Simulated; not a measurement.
# From PBE to G0W0: Ta3N5 (Cmcm), part 2 of 3

Wanted: the gap of Ta3N5 (Cmcm) with a many-body correction, and the time that it takes.

PBE, then G0W0 on it, plane waves, PAW. Known limits of the many-body steps: finite bands, screening cutoff and k mesh; no spin-orbit coupling in G0W0.

So far. Step 2 (Bands along the symmetry lines): Over mesh and path the gap is 1.212 eV, from k = (0.143, 0.143, 0.000) to k = (-0.500, 0.500, 0.000). The least direct gap found is 1.479 eV, at k = (-0.250, 0.250, 0.000). On the 6×6×2 mesh alone the same run gives 1.262 eV, so that mesh misses an edge of PBE: 1.262 − 1.212 = +0.050 eV. The pressure in this cell is 5 GPa; the cell is kept.

**3. G0W0 on the 4×4×2 mesh**

G0W0 replaces the xc potential by a self-energy built once from the orbitals of the start. Levels are corrected in the window of bands that the input names, at points of the mesh.

This step: G0W0 on PBE, plane waves, PAW.

input.yaml reads:

```yaml
crystal:
  lattice:
    - [1.9431, -5.1059, 0.0]
    - [1.9431, 5.1059, 0.0]
    - [0.0, 0.0, 10.2624]
  atoms:
    - { symbol: Ta, position: [0.8029, 0.1971, 0.25] }
    - { symbol: Ta, position: [0.1971, 0.8029, 0.75] }
    - { symbol: Ta, position: [0.86545, 0.13455, 0.55906] }
    - { symbol: Ta, position: [0.13455, 0.86545, 0.05906] }
    - { symbol: Ta, position: [0.13455, 0.86545, 0.44094] }
    - { symbol: Ta, position: [0.86545, 0.13455, 0.94094] }
    - { symbol: "N", position: [0.23678, 0.76322, 0.25] }
    - { symbol: "N", position: [0.76322, 0.23678, 0.75] }
    - { symbol: "N", position: [0.95299, 0.04701, 0.11949] }
    - { symbol: "N", position: [0.04701, 0.95299, 0.61949] }
    - { symbol: "N", position: [0.04701, 0.95299, 0.88051] }
    - { symbol: "N", position: [0.95299, 0.04701, 0.38051] }
    - { symbol: "N", position: [0.69138, 0.30862, 0.07378] }
    - { symbol: "N", position: [0.30862, 0.69138, 0.57378] }
    - { symbol: "N", position: [0.30862, 0.69138, 0.92622] }
    - { symbol: "N", position: [0.69138, 0.30862, 0.42622] }
kpoints:
  mp_grid: { grid: [4, 4, 2] }
hamiltonian:
  xc: pbe
scf:
  occupations: { method: fixed }
gw:
  n_empty_bands: 849
  ecut_chi: 150.0
  qp_bands: [v4, c4]
  qp_kpoints: band_edges
  screening: { model: contour_deformation }
```

Started as:

```bash
$ dft run input.yaml --threads 3 --pin off --max-ram 64512MiB --backend cuda --events-out ev --progress --plain --runs-dir out --devices 1 --max-vram 24GiB  # rebuilt from the run's record
```

Numbers of over 12 decimals in the logs are rounded to 6 here.

The log of the run:

```text
GPUs: using 1 of 1 available (devices: 1).
[...]
GPU FFT provider: cuFFT
GPU libraries: cuBLAS 13.8.2, cuFFT 12.4.0, cuSOLVER 12.3.4
Crystal: 16 atoms, lattice volume = 203.632 Å³
Basis set: ecut = 420 eV, 3985 PW (Γ)
Bands: 80, of which v1, the nominal top of the filled ones, is band 64 counted from 1 (63 counted from 0)
Symmetry: 8 space group operations
[...]
k-points: 14 of 32
[...]
GPU buffer pool allocated for 115200 grid points (all kernels)
[...]
SCF iter   1: F=—  HF=-63450.146018 eV  |F-HF|=—  |Δ(HF+E_count)|=         —  Δρ=7.61e-3  dr2=1.04e-1  ethr=1.77e-3  ⟨swp⟩=5.0  Hψ=3872  notcnv=0  defer=188
[...]
SCF iter   8: F=-63450.127290 eV  HF=-63450.127290 eV  |F-HF|=3.65e-8  |Δ(HF+E_count)|=   4.78e-7  Δρ=2.83e-6  dr2=2.91e-8  ethr=7.81e-11  ⟨swp⟩=12.2  Hψ=4376  notcnv=0
SCF 1 converged in 8 iterations: F = -63450.127290 eV  dr2 = 2.91e-8
[...]
NSCF: frozen V_eff on 14 k-points
the band table was solved once the SCF had ended and its energy, with any forces and stress, was formed, with the checks that follow a solve (4438 applications of the Hamiltonian). They found nothing against the state; the energy, forces and stress were not computed again (output.eigenvalues in the input reference)
[...]
G₀W₀ screening: q 1/14
[... further progress lines ...]
[...]
SCF converged after 8 iterations
Free energy (F): -63450.127290 eV
[...]
Internal energy: -63450.127290 eV  (E = F + TS)
E sigma→0 (E₀):  -63450.127290 eV
Fermi energy:    11.948418 eV
[...]
--- Band table (eV; the first three rows and the last of 14) ---
  k-point 0: bands = [... 60 lower, 11.1429, 11.4518, 11.6803, 11.9484, 13.4463, 13.7568, 14.1455, 14.4577, ... 12 higher]
  k-point 1: bands = [... 60 lower, 11.2494, 11.2494, 11.4189, 11.4189, 13.6297, 13.6297, 14.5215, 14.5215, ... 12 higher]
  k-point 2: bands = [... 60 lower, 11.0654, 11.1988, 11.3537, 11.8586, 13.9685, 14.5524, 14.6950, 14.8948, ... 12 higher]
  k-point 13: bands = [... 60 lower, 10.7828, 10.7828, 11.3715, 11.3715, 13.5783, 13.5783, 14.7007, 14.7007, ... 12 higher]
--- G₀W₀: contour deformation, 7 samples at zero and on the imaginary axis and 1 off it, 32 q-points, 849 empty bands' worth ---
  eigenvalues of the whole cell's RPA ε∞ on this k-mesh (on a slab, of 1 + 4πα/V) = 10.2943, 10.2959, 12.7935; static W/v taken at q = 0 is 0.087964
  bands read: the sum over 913 bands ends inside a degenerate multiplet in 7 slots, whose members it reads at an even weight; the widest, k=1: bands 913 to 914 (counted from 1) at 1/2 each
  gw.qp_kpoints: band_edges: 13 of 14 stored k-points solved, in 1 pass; an edge of the gap read off the rows below is read off those points alone
    valence top: of the k-points left out ik 7 came nearest to being solved in a further pass, in band 64 (counted from 1, as in the quasiparticle table): it holds the edge there only if its correction is more favourable than any solved in that band by at least 0.850 eV; those differ by 0.076 eV
    conduction bottom: of the k-points left out ik 7 came nearest to being solved in a further pass, in band 66 (counted from 1, as in the quasiparticle table): it holds the edge there only if its correction is more favourable than any solved in that band by at least 1.096 eV; those differ by 0.093 eV
    ik  band        ε_KS         Σx   Σc(E_QP)       V_xc       Z   E_QP_lin       E_QP  E_QP is
     0    61     11.1429   -21.2686     2.8263   -18.1515  0.7427    10.8507    10.8522  root
     0    62     11.4518   -21.6288     2.8476   -18.5266  0.7428    11.1959    11.1971  root
     0    63     11.6803   -22.5229     2.8967   -19.4031  0.7500    11.4563    11.4571  root
     0    64     11.9484   -21.4148     2.4205   -18.7960  0.7492    11.7495    11.7501  root
     0    65     13.4463   -13.2793    -4.7252   -18.3331  0.7753    13.7766    13.7749  root
     0    66     13.7568   -13.7478    -4.6067   -18.6958  0.7712    14.1000    14.0981  root
     0    67     14.1455   -13.5302    -4.6803   -18.5527  0.7712    14.4898    14.4878  root
     0    68     14.4577   -13.1757    -5.2373   -18.7799  0.7630    14.8273    14.8245  root
     1    61     11.2494   -21.6215     2.8943   -18.4583  0.7420    10.9791    10.9805  root
     1    62     11.2494   -21.6215     2.8943   -18.4583  0.7420    10.9791    10.9805  root
     1    63     11.4189   -21.8530     2.8381   -18.7540  0.7483    11.1569    11.1580  root
     1    64     11.4189   -21.8530     2.8381   -18.7540  0.7483    11.1569    11.1580  root
     1    65     13.6297   -13.6984    -4.5890   -18.6229  0.7723    13.9670    13.9652  root
     1    66     13.6297   -13.6984    -4.5890   -18.6229  0.7723    13.9670    13.9652  root
     1    67     14.5215   -13.4094    -4.7738   -18.5409  0.7679    14.8816    14.8792  root
     1    68     14.5215   -13.4094    -4.7738   -18.5409  0.7679    14.8816    14.8792  root
     2    61     11.0654   -21.2768     2.8716   -18.1164  0.7416    10.7751    10.7767  root
     2    62     11.1988   -20.7627     2.4939   -18.0136  0.7442    10.9425    10.9436  root
     2    63     11.3537   -21.3364     2.7613   -18.3189  0.7440    11.0964    11.0975  root
     2    64     11.8586   -21.4816     2.5897   -18.6665  0.7474    11.6325    11.6333  root
     2    65     13.9685   -13.4375    -4.6167   -18.3896  0.7740    14.3057    14.3039  root
     2    66     14.5524   -13.6151    -4.7507   -18.7481  0.7626    14.9375    14.9347  root
     2    67     14.6950   -12.7842    -4.8375   -17.9578  0.7702    15.0332    15.0310  root
     2    68     14.8948   -13.8521    -5.0969   -19.3552  0.7568    15.3045    15.3009  root
     3    61     11.0230   -21.1325     2.6886   -18.1640  0.7445    10.7417    10.7432  root
     3    62     11.0230   -21.1325     2.6886   -18.1640  0.7445    10.7417    10.7432  root
     3    63     11.5521   -21.3420     2.7235   -18.3712  0.7445    11.3038    11.3049  root
     3    64     11.5521   -21.3420     2.7235   -18.3712  0.7445    11.3038    11.3049  root
     3    65     14.4211   -13.5440    -4.6584   -18.5596  0.7679    14.7807    14.7784  root
     3    66     14.4211   -13.5440    -4.6584   -18.5596  0.7679    14.7807    14.7784  root
     3    67     14.6874   -13.6232    -4.9641   -18.9775  0.7606    15.0806    15.0776  root
     3    68     14.6874   -13.6232    -4.9641   -18.9775  0.7606    15.0806    15.0776  root
     4    61     10.8918   -20.4834     2.8574   -17.2942  0.7400    10.5578    10.5600  root
     4    62     10.9245   -20.1229     2.6964   -17.1220  0.7374    10.6182    10.6200  root
     4    63     11.3820   -21.0743     2.5674   -18.2539  0.7452    11.1279    11.1290  root
     4    64     11.5822   -21.2325     2.6747   -18.3086  0.7453    11.3319    11.3329  root
     4    65     13.7719   -13.2482    -4.5138   -18.0788  0.7763    14.0903    14.0887  root
     4    66     13.8220   -12.5491    -4.5594   -17.3981  0.7796    14.1129    14.1116  root
     4    67     14.6472   -13.7403    -5.0247   -19.1789  0.7685    15.0644    15.0611  root
     4    68     14.9415   -13.3550    -5.0985   -18.8601  0.7660    15.3514    15.3481  root
[...]
12    65     13.2102   -12.9882    -4.6940   -17.9853  0.7786    13.5147    13.5133  root
    12    66     13.8699   -13.5155    -4.6998   -18.5495  0.7683    14.2060    14.2041  root
    12    67     14.3549   -13.0253    -4.4019   -17.7601  0.7709    14.6896    14.6878  root
    12    68     14.9533   -13.8942    -5.2717   -19.5685  0.7522    15.3598    15.3560  root
    13    61     10.7828   -21.3777     3.0464   -18.0012  0.7394    10.4505    10.4528  root
    13    62     10.7828   -21.3777     3.0464   -18.0012  0.7394    10.4505    10.4528  root
    13    63     11.3715   -21.5505     2.8189   -18.4767  0.7436    11.1155    11.1166  root
    13    64     11.3715   -21.5505     2.8189   -18.4767  0.7436    11.1155    11.1166  root
    13    65     13.5783   -13.5316    -4.5719   -18.4226  0.7722    13.8991    13.8974  root
    13    66     13.5783   -13.5316    -4.5719   -18.4226  0.7722    13.8991    13.8974  root
    13    67     14.7007   -13.2372    -4.6009   -18.2011  0.7667    15.0661    15.0637  root
    13    68     14.7007   -13.2372    -4.6009   -18.2011  0.7667    15.0661    15.0637  root
```

Wall time 75 s (1 × NVIDIA H100 80GB HBM3 (shared by 3 runs) with 3 threads of AMD EPYC 7R13 (Zen 3), shared host); peak memory 3.7 GiB.

This step gave:

| Property | Result |
| --- | --- |
| bands summed | 913 |
| RPA ε∞ on this mesh (eigenvalues) | 10.29, 10.30, 12.79 |
| plane waves in the screening matrix | 853 |
| q-points in the mesh | 32 |
| G0W0 gap over the corrected points | 1.763 eV |
| k of the valence top | 0, 0, 0 |
| k of the conduction bottom | -0.5, -0.5, 0 |
| starting gap on the mesh | 1.262 eV |
| Z at the valence top | 0.7492 |
| Z at the conduction bottom | 0.7786 |
| least direct G0W0 gap over the corrected points | 1.992 eV |

Over 13 of 14 irreducible mesh points the G0W0 gap is 1.763 eV, from k = Γ to k = (-0.500, -0.500, 0.000). The PBE gap of this run on the mesh is 1.262 eV. The two states that bound the G0W0 gap lie that far apart at the start, so the correction of the gap is 1.763 − 1.262 = +0.501 eV. The start of this run differs from the step before in mesh (6×6×2 and 4×4×2).

Labels follow the order of the start: v1 is the top filled band, c1 the lowest empty one; levels that stay degenerate share a row, the window can cut a multiplet, doubted levels are not marked in this list, bands outside the window were not corrected, and the list may be a part of the corrected levels. The levels before and after the correction (eV, zero at the valence-band top of each column):

|  | conduction bottom | valence top |
| --- | --- | --- |
| Kohn-Sham | 1.26 | 0.00 |
| G0W0 | 1.76 | 0.00 |

|  | level | occupation | energy (eV) |
| --- | --- | --- | --- |
| Kohn-Sham | Γ v3 | 2 | -0.497 |
| Kohn-Sham | Γ v2 | 2 | -0.268 |
| Kohn-Sham | Γ v1 | 2 | 0.000 |
| Kohn-Sham | Γ c1 | 0 | 1.498 |
| Kohn-Sham | Γ c2 | 0 | 1.808 |
| Kohn-Sham | Γ c3 | 0 | 2.197 |
| Kohn-Sham | (-0.5 -0.5 0) v3 | 2 | -0.910 |
| Kohn-Sham | (-0.5 -0.5 0) v2 | 2 | -0.773 |
| Kohn-Sham | (-0.5 -0.5 0) v1 | 2 | -0.289 |
| Kohn-Sham | (-0.5 -0.5 0) c1 | 0 | 1.262 |
| Kohn-Sham | (-0.5 -0.5 0) c2 | 0 | 1.921 |
| Kohn-Sham | (-0.5 -0.5 0) c3 | 0 | 2.406 |
| G0W0 | Γ v3 | 2 | -0.553 |
| G0W0 | Γ v2 | 2 | -0.293 |
| G0W0 | Γ v1 | 2 | 0.000 |
| G0W0 | Γ c1 | 0 | 2.025 |
| G0W0 | Γ c2 | 0 | 2.348 |
| G0W0 | Γ c3 | 0 | 2.738 |
| G0W0 | (-0.5 -0.5 0) v3 | 2 | -0.927 |
| G0W0 | (-0.5 -0.5 0) v2 | 2 | -0.851 |
| G0W0 | (-0.5 -0.5 0) v1 | 2 | -0.325 |
| G0W0 | (-0.5 -0.5 0) c1 | 0 | 1.763 |
| G0W0 | (-0.5 -0.5 0) c2 | 0 | 2.454 |
| G0W0 | (-0.5 -0.5 0) c3 | 0 | 2.938 |

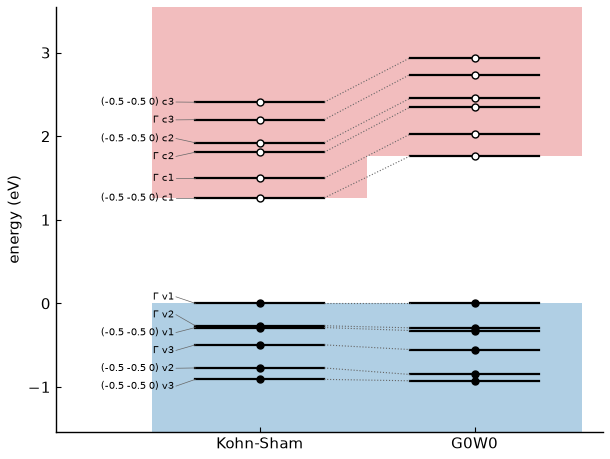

Levels before and after the correction. Shaded: valence and conduction bands. Filled marks are occupied levels, open marks empty ones.

The parts of the quasiparticle energy for the two states that bound the G0W0 gap, in eV on the run's own scale (QP = start + Σx + Σc − Vxc, with Σc at the quasiparticle energy):

| edge | k | band | start | Σx | Σc | Vxc | Z | QP |
| --- | --- | --- | --- | --- | --- | --- | --- | --- |
| valence top | Γ | 64 | 11.948 | −21.415 | 2.421 | −18.796 | 0.749 | 11.750 |
| conduction bottom | (-0.500, -0.500, 0.000) | 65 | 13.210 | −12.988 | −4.694 | −17.985 | 0.779 | 13.513 |

[end of part 2 of 3]

[Paths, hosts, dates, memory and timing lines, banners, echoed tables and standing remarks are left out of the program output.]

[Logs are printed without paths, hosts, clocks, repeated set-up lines and the standing remarks that a program may print on its own settings, such as how far it seeks lower states.]

[Runs of the session that timed out or met a known fault of the program may be left out.]

[Cells called generated may have been cut or substituted from an entry of the Crystallography Open Database or the Materials Project.]

[Hosts, paths, dates, database ids (printed as entryN), source tags and the programs' standing remarks are cut or masked in the printed files.]

[Where an RPA ε∞ is given, it is that of the G0W0 mesh and is not shown converged in it. Names of k-points follow the symmetry that the program found, which can be lower than the space group named. Band edges on a path are those of the sampled points; other points can move an edge, and change direct to indirect where valleys lie close.]

[Hybrid gaps are those of their k-mesh and are not shown converged in it.]
